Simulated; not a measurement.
# Monolayer ZrHCl: bands and energy distribution curves

A single sheet of ZrHCl, cut from the crystal (space group P3̄m1), with relaxed atoms (a = 3.359 Å in the plane). On the left, the states along lines of the zone; on the right, cuts at fixed wave vector, each scaled to its own maximum. Taken from an LDA calculation by the program (a plane-wave cutoff of 420 eV and 12 × 12 × 1 k-points). Zero is the Fermi level.

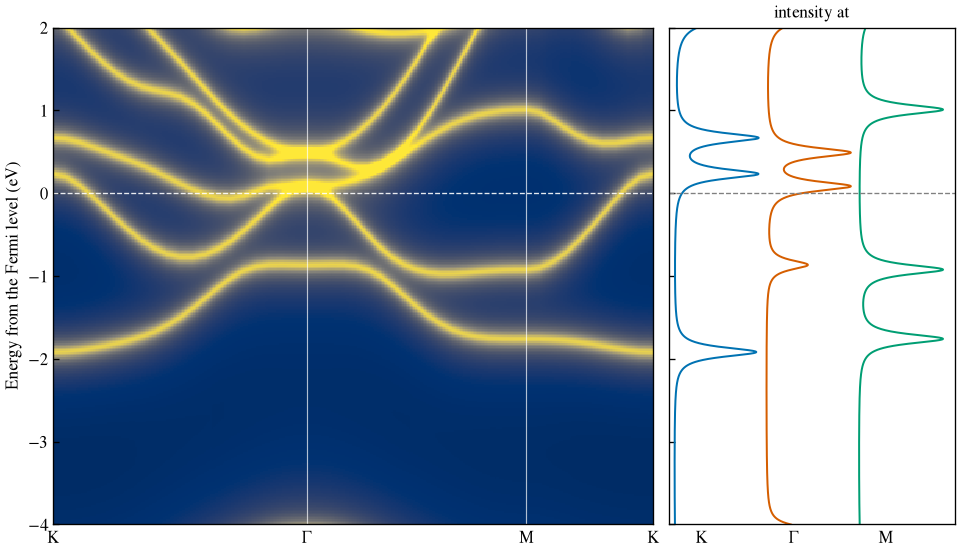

Bands cross the Fermi level on this path, so the sheet is a metal in this calculation. Read downwards, the filled peaks at M begin at −0.92 and −1.76 eV.

For this picture levels are drawn 140 meV wide (full width at half height), and joined by number between the computed points, so a crossing can look like a narrow gap; bright means much weight. The map holds no matrix elements and no lifetime beyond the drawn width, so a measured spectrum would differ in brightness. Photoemission itself sees only the part below zero. Whether ZrHCl takes this crystal structure at room conditions isn't tested here. The run leaves spins out, which could split the bands at the Fermi level. Spin–orbit coupling is left out.

Run time: 10 s on 2 threads of Arm Neoverse V2, shared host (SCF, states at listed k-points, fields at the nuclei and DOS, LDA, ZrHCl, 6 atoms, k-mesh 12×12×1, cutoff 420 eV).
